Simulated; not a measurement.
# Surface and inner atoms of Rb: density of states

A free-standing slab of Rb with (111) faces, 12 atomic layers thick. Computed with PBEsol (a plane-wave cutoff of 420 eV and 6 × 6 × 1 k-points). Curves are smoothed (Gaussian, σ = 0.15 eV).

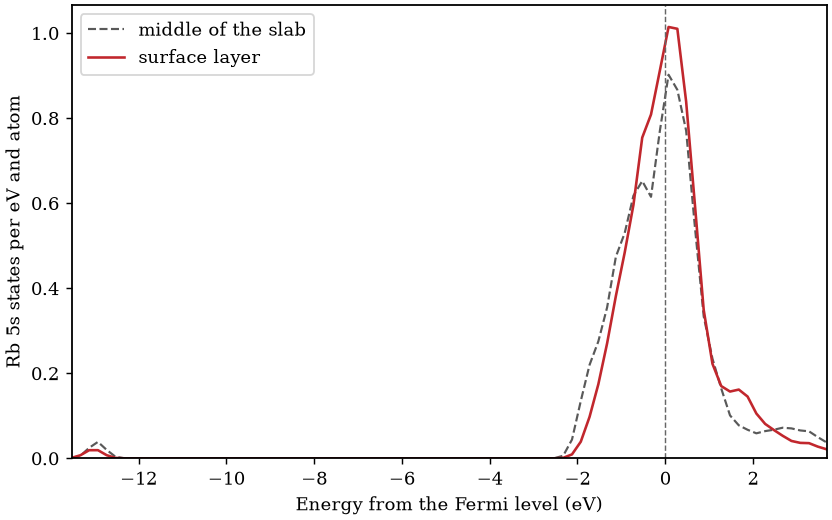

In the range drawn the filled Rb 5s states of a surface atom lie at −0.78 eV on average, those of an atom in the middle of the slab at −1.01 eV. At the Fermi level the surface atom has 0.98 Rb 5s states per eV, the inner one 0.85.

So thin a slab has no true bulk in its middle.

The run (SCF, states at listed k-points, fields at the nuclei and DOS, PBEsol, Rb, 12 atoms, k-mesh 6×6×1, cutoff 420 eV) took 2.8 min on 4 threads of Arm Neoverse V2, shared host.
